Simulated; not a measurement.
# AlBrH2OZn: single points with varied inputs

Aim: run AlBrH2OZn under a spread of inputs, and see what each costs and gives.

Method: the settings change from run to run; program: unnamed code, Gaussian basis.

## 1. The relaxed structure

An earlier PBE0-D4 in a triple-zeta def2 set relaxation fixed the geometry.

6 atoms, charge 0, spin multiplicity 1.

Atoms are counted from 1 here; the program's logs count them from 0.

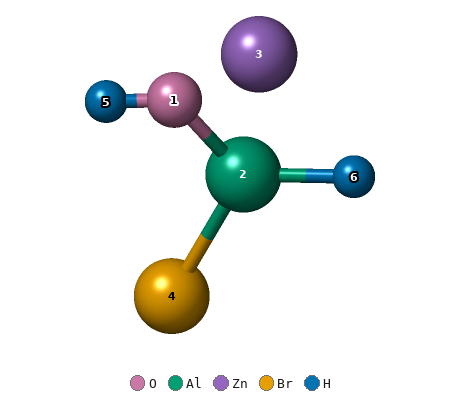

The geometry (oxygen pink, aluminium teal, zinc purple, bromine amber, hydrogen blue); atoms are numbered from 1 in the order of the file.

## 2. LC-wPBE/ANO-RCC-VTZP

Options: atoms shaken by 0.03 Å, finite nuclei.

in.yaml reads:

```yaml
crystal:
  periodic: [false, false, false]
  atoms:
    - {symbol: O, position_ang: [-0.419599, 1.133896, -0.778797]}
    - {symbol: Al, position_ang: [-0.072425, 0.204871, 0.488285]}
    - {symbol: Zn, position_ang: [2.123492, -1.281000, -0.654480]}
    - {symbol: Br, position_ang: [-1.351071, -1.709210, 0.764583]}
    - {symbol: H, position_ang: [-0.994790, 0.862608, -1.527545]}
    - {symbol: H, position_ang: [0.792669, 0.712273, 1.690027]}
basis:
  gaussian: {orbitals: ANO-RCC-VTZP, nuclear_model: gaussian}
hamiltonian: {xc: {name: LC-wPBE}}
output: {forces: true}
```

Run with:

```bash
$ dft run in.yaml --threads 4 --pin off --events-out ev --progress --plain --max-ram 10444MiB
```

Log:

```text
Functional definition: LC-wPBE
  name "LC-wPBE"
  cite "Vydrov & Scuseria, J. Chem. Phys. 125, 234109 (2006) doi:10.1063/1.2409292"
  cite "Heyd & Scuseria, J. Chem. Phys. 120, 7274 (2004) doi:10.1063/1.1668634"
  cite "Ernzerhof & Perdew, J. Chem. Phys. 109, 3313 (1998) doi:10.1063/1.476928"
  cite "Perdew, Burke & Ernzerhof, Phys. Rev. Lett. 77, 3865 (1996) doi:10.1103/PhysRevLett.77.3865"
  parent pbe
  parameter omega = 0.4/bohr
  exchange = pbe_x_sr(omega) + exact_x_lr(omega)
  correlation = pbe_c
1647 factors; their error is unknown
407 factors; integrals over basis functions are off by at most 7.5e-5 eV
mean field evaluation 1: about -128461.1463 eV, gradient 5.9e1 eV
mean field evaluation 2: about -128458.3289 eV, gradient 7.8e1 eV
mean field evaluation 4: about -128466.5620 eV, gradient 4.9e0 eV
mean field evaluation 8: about -128466.5836 eV, gradient 5.1e-2 eV
mean field evaluation 16: about -128466.5394 eV, gradient 7.2e-5 eV
mean field -128466.53938428 eV, -4721.0582446242 hartree, gradient 7.2e-5 eV, S^2 0.000000; 0 other end points of the search recorded, 0 dependent functions left out
the calculation of the forces begins
reference -128466.53938428 eV, -4721.0582446245 hartree; 44, 44 occupied and 150, 150 virtual orbitals, 1647 factors
Total energy: -128466.53938428 eV, -4721.0582446245 hartree
Relativity: scalar
Atom 0 at    -0.419599     1.133896    -0.778797 Å, force    -1.502419     1.195370    -3.448127 eV/Å
Atom 1 at    -0.072425     0.204871     0.488285 Å, force     0.325808    -2.229215     2.479959 eV/Å
Atom 2 at     2.123492    -1.281000    -0.654480 Å, force     0.022136    -0.013976    -0.005255 eV/Å
Atom 3 at    -1.351071    -1.709210     0.764583 Å, force     0.337944     0.490254    -0.060894 eV/Å
Atom 4 at    -0.994790     0.862608    -1.527545 Å, force     0.834051     0.529035     1.056694 eV/Å
Atom 5 at     0.792669     0.712273     1.690027 Å, force    -0.017520     0.028532    -0.022377 eV/Å
Dipole moment:     0.424964    -0.085345    -0.404875 e Å
```

It took 7.5 s on 4 threads of Arm Neoverse V2, shared host; peak memory 0.61 GiB.

Largest force 3.947 eV/Å, dipole 2.85 D.

## 3. revPBE0/ANO-RCC-VTZP

This run has coordinates scaled by 1.25, a point charge of 2.00 e beside it.

in.yaml reads:

```yaml
crystal:
  periodic: [false, false, false]
  atoms:
    - {symbol: O, position_ang: [-0.519260, 1.427015, -1.053266]}
    - {symbol: Al, position_ang: [-0.109055, 0.201146, 0.625329]}
    - {symbol: Zn, position_ang: [2.685942, -1.597297, -0.822726]}
    - {symbol: Br, position_ang: [-1.680166, -2.143248, 1.004044]}
    - {symbol: H, position_ang: [-1.274016, 1.101289, -1.920772]}
    - {symbol: H, position_ang: [0.949179, 0.931095, 2.109641]}
basis:
  gaussian: {orbitals: ANO-RCC-VTZP, point_charges: [{charge: 2.00, position_ang: [7.446, 0.130, -0.506]}]}
hamiltonian: {xc: {name: revPBE0}}
```

The command is unchanged.

Log:

```text
Functional definition: revPBE0
  name "revPBE0"
  cite "Zhang & Yang, Phys. Rev. Lett. 80, 890 (1998) doi:10.1103/PhysRevLett.80.890"
  cite "Adamo & Barone, J. Chem. Phys. 110, 6158 (1999) doi:10.1063/1.478522"
  cite "Perdew, Burke & Ernzerhof, Phys. Rev. Lett. 77, 3865 (1996) doi:10.1103/PhysRevLett.77.3865"
  parameter a = 0.25
  parameter kappa = 1.245
  parameter beta = 0.06672455060314922
  exchange = (1 - a)*pbe_x(kappa = kappa, mu = beta*pi^2/3) + a*exact_x
  correlation = pbe_c(beta = beta)
1833 factors; their error is unknown
mean field evaluation 1: about -128462.9182 eV, gradient 6.1e1 eV
mean field evaluation 2: about -128353.5580 eV, gradient 1.7e2 eV
mean field evaluation 4: about -128469.1833 eV, gradient 2.1e1 eV
mean field evaluation 8: about -128470.1532 eV, gradient 3.6e-1 eV
mean field evaluation 16: about -128470.4537 eV, gradient 3.0e-4 eV
mean field -128470.45367345 eV, -4721.2020920981 hartree, gradient 7.5e-5 eV, S^2 0.000000; 0 other end points of the search recorded, 0 dependent functions left out
reference -128470.45373552 eV, -4721.2020943793 hartree; 44, 44 occupied and 150, 150 virtual orbitals, 1833 factors
Total energy: -128470.45373552 eV, -4721.2020943793 hartree
Relativity: scalar
```

It took 4.4 s on 4 threads of Arm Neoverse V2, shared host; peak memory 0.66 GiB.

## 4. revPBE0/ANO-RCC-VTZP

Options: D3(BJ) with three-body dispersion.

in.yaml reads:

```yaml
crystal:
  periodic: [false, false, false]
  atoms:
    - {symbol: O, position_ang: [-0.415408, 1.141612, -0.842613]}
    - {symbol: Al, position_ang: [-0.087244, 0.160917, 0.500263]}
    - {symbol: Zn, position_ang: [2.148754, -1.277837, -0.658181]}
    - {symbol: Br, position_ang: [-1.344133, -1.714598, 0.803236]}
    - {symbol: H, position_ang: [-1.019212, 0.881031, -1.536617]}
    - {symbol: H, position_ang: [0.759343, 0.744876, 1.687712]}
basis:
  gaussian: {orbitals: ANO-RCC-VTZP}
hamiltonian: {xc: {name: revPBE0}, dispersion: d3bjatm}
```

Same command.

Log:

```text
Functional definition: revPBE0
  name "revPBE0"
  cite "Zhang & Yang, Phys. Rev. Lett. 80, 890 (1998) doi:10.1103/PhysRevLett.80.890"
  cite "Adamo & Barone, J. Chem. Phys. 110, 6158 (1999) doi:10.1063/1.478522"
  cite "Perdew, Burke & Ernzerhof, Phys. Rev. Lett. 77, 3865 (1996) doi:10.1103/PhysRevLett.77.3865"
  parameter a = 0.25
  parameter kappa = 1.245
  parameter beta = 0.06672455060314922
  exchange = (1 - a)*pbe_x(kappa = kappa, mu = beta*pi^2/3) + a*exact_x
  correlation = pbe_c(beta = beta)
1833 factors; their error is unknown
mean field evaluation 1: about -128467.7563 eV, gradient 6.2e1 eV
mean field evaluation 2: about -128423.4437 eV, gradient 1.5e2 eV
mean field evaluation 4: about -128474.1286 eV, gradient 1.3e1 eV
mean field evaluation 8: about -128474.2956 eV, gradient 1.7e-1 eV
mean field evaluation 16: about -128474.5960 eV, gradient 2.5e-4 eV
mean field -128474.59602223 eV, -4721.3543206080 hartree, gradient 4.8e-5 eV, S^2 0.000000; 0 other end points of the search recorded, 0 dependent functions left out
reference -128474.59607892 eV, -4721.3543226914 hartree; 44, 44 occupied and 150, 150 virtual orbitals, 1833 factors
Total energy: -128474.93018185 eV, -4721.3666007475 hartree
Relativity: scalar
```

Run time: 4.4 s. Hardware: 4 threads of Arm Neoverse V2, shared host; peak memory 0.67 GiB.

## 5. wPBEh/aug-cc-pVDZ

Options: atoms shaken by 0.03 Å.

in.yaml reads:

```yaml
crystal:
  periodic: [false, false, false]
  atoms:
    - {symbol: O, position_ang: [-0.382039, 1.146905, -0.809429]}
    - {symbol: Al, position_ang: [-0.080062, 0.192047, 0.478008]}
    - {symbol: Zn, position_ang: [2.200598, -1.319354, -0.622478]}
    - {symbol: Br, position_ang: [-1.338468, -1.770478, 0.840783]}
    - {symbol: H, position_ang: [-0.967875, 0.824702, -1.527841]}
    - {symbol: H, position_ang: [0.741679, 0.722699, 1.706937]}
basis:
  gaussian: {orbitals: aug-cc-pVDZ}
hamiltonian: {xc: {name: wPBEh}}
```

The command is unchanged.

Log:

```text
Functional definition: wPBEh
  name "wPBEh"
  cite "Heyd, Scuseria & Ernzerhof, J. Chem. Phys. 118, 8207 (2003) doi:10.1063/1.1564060"
  cite "Krukau, Vydrov, Izmaylov & Scuseria, J. Chem. Phys. 125, 224106 (2006) doi:10.1063/1.2404663"
  cite "Heyd & Scuseria, J. Chem. Phys. 120, 7274 (2004) doi:10.1063/1.1668634"
  cite "Ernzerhof & Perdew, J. Chem. Phys. 109, 3313 (1998) doi:10.1063/1.476928"
  cite "Perdew, Burke & Ernzerhof, Phys. Rev. Lett. 77, 3865 (1996) doi:10.1103/PhysRevLett.77.3865"
  parent pbe
  parameter a = 0.25
  parameter omega = 0.11/bohr
  exchange = wpbe_x - a*pbe_x_sr(omega) + a*exact_x_sr(omega)
  correlation = pbe_c
1863 factors; their error is unknown
145 factors; integrals over basis functions are off by at most 8.8e-6 eV
mean field evaluation 1: about -127117.8579 eV, gradient 6.5e1 eV
mean field evaluation 2: about -126982.7021 eV, gradient 1.9e2 eV
mean field evaluation 4: about -127125.3094 eV, gradient 2.1e1 eV
mean field evaluation 8: about -127125.8754 eV, gradient 1.4e-1 eV
mean field evaluation 16: about -127126.3743 eV, gradient 1.6e-4 eV
mean field -127126.37427841 eV, -4671.8080853800 hartree, gradient 6.1e-5 eV, S^2 0.000000; 0 other end points of the search recorded, 0 dependent functions left out
reference -127126.37434337 eV, -4671.8080877676 hartree; 44, 44 occupied and 119, 119 virtual orbitals, 1863 factors
Total energy: -127126.37434337 eV, -4671.8080877676 hartree
```

Run time: 3.3 s. Hardware: 4 threads of Arm Neoverse V2, shared host; peak memory 0.56 GiB.

## 6. BLYP/cc-pVDZ

Set apart from the defaults: coordinates scaled by 0.92, finite nuclei, D4 dispersion, high accuracy, the search for lower states set to full.

in.yaml reads:

```yaml
crystal:
  periodic: [false, false, false]
  atoms:
    - {symbol: O, position_ang: [-0.382175, 1.050283, -0.775204]}
    - {symbol: Al, position_ang: [-0.080265, 0.148043, 0.460242]}
    - {symbol: Zn, position_ang: [1.976853, -1.175610, -0.605526]}
    - {symbol: Br, position_ang: [-1.236602, -1.577430, 0.738977]}
    - {symbol: H, position_ang: [-0.937675, 0.810549, -1.413688]}
    - {symbol: H, position_ang: [0.698596, 0.685286, 1.552695]}
basis:
  gaussian: {orbitals: cc-pVDZ, nuclear_model: gaussian}
hamiltonian: {xc: {name: BLYP}, dispersion: d4}
accuracy: high
scf: {lower_state_search: full}
```

Same command.

Log:

```text
Functional definition: BLYP
  name "BLYP"
  cite "Becke, Phys. Rev. A 38, 3098 (1988) doi:10.1103/PhysRevA.38.3098"
  cite "Lee, Yang & Parr, Phys. Rev. B 37, 785 (1988) doi:10.1103/PhysRevB.37.785"
  parameter beta = 0.0042
  parameter a = 0.04918
  parameter b = 0.132
  parameter c = 0.2533
  parameter d = 0.349
  exchange = b88_x(beta = beta)
  correlation = lyp_c(a = a, b = b, c = c, d = d)
2412 factors; integrals over basis functions are off by at most 4.6e-9 eV
mean field evaluation 1: about -127136.3386 eV, gradient 8.0e1 eV
mean field evaluation 2: about -127136.3320 eV, gradient 8.0e1 eV
mean field evaluation 4: about -127142.4029 eV, gradient 3.7e1 eV
mean field evaluation 8: about -127146.8369 eV, gradient 7.4e-1 eV
mean field evaluation 16: about -127146.8375 eV, gradient 1.6e-3 eV
mean field evaluation 32: about -127145.5402 eV, gradient 4.0e1 eV
mean field evaluation 64: about -127146.8408 eV, gradient 4.6e-1 eV
mean field -127146.83752036 eV, -4672.5600956513 hartree, gradient 6.3e-8 eV, S^2 0.000000; 2 other end points of the search recorded, 0 dependent functions left out
reference -127146.83757209 eV, -4672.5600975525 hartree; 44, 44 occupied and 68, 68 virtual orbitals, 2412 factors
Total energy: -127147.22664260 eV, -4672.5743956300 hartree
```

It took 7 s on 4 threads of Arm Neoverse V2, shared host.

## 7. r2SCAN50/pcseg-2

in.yaml reads:

```yaml
crystal:
  periodic: [false, false, false]
  atoms:
    - {symbol: O, position_ang: [-0.415408, 1.141612, -0.842613]}
    - {symbol: Al, position_ang: [-0.087244, 0.160917, 0.500263]}
    - {symbol: Zn, position_ang: [2.148754, -1.277837, -0.658181]}
    - {symbol: Br, position_ang: [-1.344133, -1.714598, 0.803236]}
    - {symbol: H, position_ang: [-1.019212, 0.881031, -1.536617]}
    - {symbol: H, position_ang: [0.759343, 0.744876, 1.687712]}
basis:
  gaussian: {orbitals: pcseg-2}
hamiltonian: {xc: {name: r2SCAN50}}
output: {forces: true}
```

The command is unchanged.

Log:

```text
Functional definition: r2SCAN50
  name "r2SCAN50"
  cite "Bursch, Neugebauer, Ehlert & Grimme, J. Chem. Phys. 156, 134105 (2022) doi:10.1063/5.0086040"
  cite "Furness, Kaplan, Ning, Perdew & Sun, J. Phys. Chem. Lett. 11, 8208 (2020) doi:10.1021/acs.jpclett.0c02405"
  cite "Furness, Kaplan, Ning, Perdew & Sun, J. Phys. Chem. Lett. 11, 9248 (2020) doi:10.1021/acs.jpclett.0c03077"
  parent r2scan
  parameter a = 0.5
  parameter k0 = 0.174
  parameter k1 = 0.065
  parameter a1 = 4.9479
  exchange = (1 - a)*r2scan_x(k0 = k0, k1 = k1, a1 = a1) + a*exact_x
  correlation = r2scan_c
1559 factors; their error is unknown
mean field evaluation 1: about -127137.1816 eV, gradient 5.2e1 eV
mean field evaluation 2: about -127133.2590 eV, gradient 7.0e1 eV
mean field evaluation 4: about -127141.8167 eV, gradient 1.9e0 eV
mean field evaluation 8: about -127143.1446 eV, gradient 8.0e-1 eV
mean field evaluation 16: about -127143.1450 eV, gradient 1.6e-5 eV
mean field -127143.14502736 eV, -4672.4243990364 hartree, gradient 1.6e-5 eV, S^2 0.000000; 0 other end points of the search recorded, 0 dependent functions left out
the calculation of the forces begins
reference -127143.14503503 eV, -4672.4243993182 hartree; 44, 44 occupied and 147, 147 virtual orbitals, 1559 factors
Total energy: -127143.14503503 eV, -4672.4243993182 hartree
Atom 0 at    -0.415408     1.141612    -0.842613 Å, force    -0.412345    -0.603557    -0.103354 eV/Å
Atom 1 at    -0.087244     0.160917     0.500263 Å, force    -0.098409     0.257618    -0.206757 eV/Å
Atom 2 at     2.148754    -1.277837    -0.658181 Å, force     0.054242    -0.022267    -0.018694 eV/Å
Atom 3 at    -1.344133    -1.714598     0.803236 Å, force     0.114237     0.213095    -0.036701 eV/Å
Atom 4 at    -1.019212     0.881031    -1.536617 Å, force     0.465450     0.250307     0.515310 eV/Å
Atom 5 at     0.759343     0.744876     1.687712 Å, force    -0.123175    -0.095196    -0.149803 eV/Å
Dipole moment:     0.424705    -0.197372    -0.346644 e Å
```

It took 4.5 s on 4 threads of Arm Neoverse V2, shared host; peak memory 0.62 GiB.

Largest force 0.738 eV/Å, dipole 2.80 D.

## 8. wB97M-V/def2-TZVPP

This run has charge -1, multiplicity 2.

Edit in.yaml of step 7 so:

```diff
@@ -10,4 +10,5 @@
 basis:
-  gaussian: {orbitals: pcseg-2}
-hamiltonian: {xc: {name: r2SCAN50}}
-output: {forces: true}
+  gaussian: {orbitals: def2-TZVPP}
+total_charge: -1
+magnetization: {spin_polarized: true, initial_magnetization: 1}
+hamiltonian: {xc: {name: wB97M-V}}
```

Launched as before.

Log:

```text
Functional definition: wB97M-V
  name "wB97M-V"
  cite "Mardirossian & Head-Gordon, J. Chem. Phys. 144, 214110 (2016) doi:10.1063/1.4952647"
  cite "Becke, J. Chem. Phys. 107, 8554 (1997) doi:10.1063/1.475007"
  cite "Vydrov & Van Voorhis, J. Chem. Phys. 133, 244103 (2010) doi:10.1063/1.3521275"
  # Of w^i u^j: cxij and so on, Table III.
  parameter omega = 0.3/bohr
  parameter cx = 0.15
  parameter cx01 = 1.007
  parameter cx10 = 0.259
  parameter css00 = 0.443
  parameter css04 = -1.437
  parameter css10 = -4.535
  parameter css20 = -3.390
  parameter css43 = 4.278
  parameter cos00 = 1.000
  parameter cos10 = 1.358
  parameter cos20 = 2.924
  parameter cos21 = -8.812
  parameter cos60 = -1.390
  parameter cos61 = 9.142
  parameter b = 6.0
  parameter c = 0.01
  gx(w, u) = 1 - cx + cx01*u + cx10*w
  gss(w, u) = css00 + css04*u^4 + css10*w + css20*w^2 + css43*w^4*u^3
  gos(w, u) = cos00 + cos10*w + (cos20 + cos21*u)*w^2 + (cos60 + cos61*u)*w^6
  exchange = spin_sum(e_x_unif_sr(omega)*gx(b97_w, b97_u_x)) + cx*exact_x_sr(omega) + exact_x_lr(omega)
  correlation = spin_sum(e_c_pw_mod_same_spin*gss(b97_w, b97_u_same))
      + integral(e_c_pw_mod_opposite_spin*gos(b97_w_opposite, b97_u_opposite)) + vv10(b, c)
1485 factors; their error is unknown
250 factors; integrals over basis functions are off by at most 3.9e-5 eV
mean field evaluation 1: about -127137.5263 eV, gradient 2.4e1 eV
mean field evaluation 2: about -127137.4441 eV, gradient 3.1e1 eV
mean field evaluation 4: about -127139.5698 eV, gradient 1.9e0 eV
mean field evaluation 8: about -127139.6356 eV, gradient 2.4e-1 eV
mean field evaluation 16: about -127139.9519 eV, gradient 1.2e-2 eV
mean field evaluation 32: about -127139.9519 eV, gradient 6.9e-5 eV
mean field -127139.95192690 eV, -4672.3070547591 hartree, gradient 2.6e-5 eV, S^2 0.754901; 4 other end points of the search recorded, 0 dependent functions left out
reference -127139.95197370 eV, -4672.3070564790 hartree; 45, 44 occupied and 168, 169 virtual orbitals, 1485 factors
Total energy: -127139.95197370 eV, -4672.3070564790 hartree
```

It took 33 s on 4 threads of Arm Neoverse V2, shared host; peak memory 1.4 GiB.

⟨S²⟩ 0.755.

## 9. HF/6-31G

Set apart from the defaults: charge -1, multiplicity 2, relativity set to scalar.

Edit in.yaml of step 8 so:

```diff
@@ -10,5 +10,5 @@
 basis:
-  gaussian: {orbitals: def2-TZVPP}
+  gaussian: {orbitals: 6-31G}
 total_charge: -1
 magnetization: {spin_polarized: true, initial_magnetization: 1}
-hamiltonian: {xc: {name: wB97M-V}}
+hamiltonian: {xc: {name: HF}, pseudopotentials: {relativity: scalar}}
```

Launched as before.

Log:

```text
Functional definition: HF
  name "HF"
  cite "Fock, Z. Phys. 61, 126 (1930) doi:10.1007/BF01340294"
  parent pbe
  exchange = exact_x
  correlation = 0
828 factors; integrals over basis functions are off by at most 2.5e-4 eV
mean field evaluation 1: about -128063.7087 eV, gradient 1.4e1 eV
mean field evaluation 2: about -128063.9802 eV, gradient 1.5e1 eV
mean field evaluation 4: about -128065.4453 eV, gradient 2.3e0 eV
mean field evaluation 8: about -128065.5453 eV, gradient 3.7e-1 eV
mean field evaluation 16: about -128065.5597 eV, gradient 4.4e-3 eV
mean field evaluation 32: about -128065.5041 eV, gradient 5.5e-1 eV
mean field evaluation 64: about -128064.1884 eV, gradient 3.6e0 eV
mean field evaluation 96: about -128063.8711 eV, gradient 4.5e0 eV
mean field evaluation 128: about -128064.5756 eV, gradient 4.6e-1 eV
mean field -128065.55973012 eV, -4706.3225141277 hartree, gradient 5.0e-5 eV, S^2 0.782363; 2 other end points of the search recorded, 0 dependent functions left out
reference -128065.55973012 eV, -4706.3225141277 hartree; 45, 44 occupied and 39, 40 virtual orbitals, 828 factors
Total energy: -128065.55973012 eV, -4706.3225141277 hartree
Relativity: scalar
```

Wall time 3 s (4 threads of Arm Neoverse V2, shared host).

⟨S²⟩ 0.782.

## 10. The runs in one table

```csv
level,charge,multiplicity,geometry,functions,energy (eV),time
LC-wPBE/ANO-RCC-VTZP,0,1,shaken,194,-128466.539,7.5 s
revPBE0/ANO-RCC-VTZP,0,1,"scaled, point charge",194,-128470.454,4.4 s
revPBE0/ANO-RCC-VTZP,0,1,relaxed,194,-128474.930,4.4 s
wPBEh/aug-cc-pVDZ,0,1,shaken,163,-127126.374,3.3 s
BLYP/cc-pVDZ,0,1,scaled,112,-127147.227,7 s
r2SCAN50/pcseg-2,0,1,relaxed,191,-127143.145,4.5 s
wB97M-V/def2-TZVPP,-1,2,relaxed,213,-127139.952,33 s
HF/6-31G,-1,2,relaxed,84,-128065.560,3 s
```

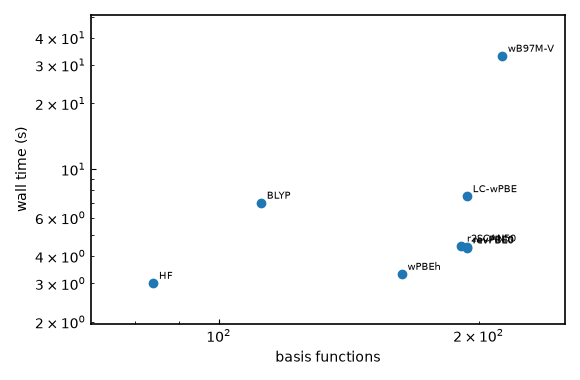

Wall time against the number of basis functions (shared host).

## 11. Outcome

| quantity | value |
| --- | --- |
| runs | 8 |
| quickest | HF/6-31G, 3 s |
| slowest | wB97M-V/def2-TZVPP, 33 s |
| spread of total energies, same state and geometry | 1331.8 eV |

wB97M-V/def2-TZVPP took 11 times as long as HF/6-31G. The jobs differ in tasks and options as well as level. The totals spread over 1332 eV; they can't be compared across methods or bases. Some of these runs are scalar-relativistic and others not, which shifts the totals of all-electron atoms past neon by several eV an atom and more; core potentials, where a basis has them, take the core out of the total altogether. At the PBE0-D4/def2-TZVP geometry and in the same state, the sound runs without point charges leave forces up to 0.74 eV/Å (r2SCAN50/pcseg-2), against 3.9 eV/Å where the atoms were moved.
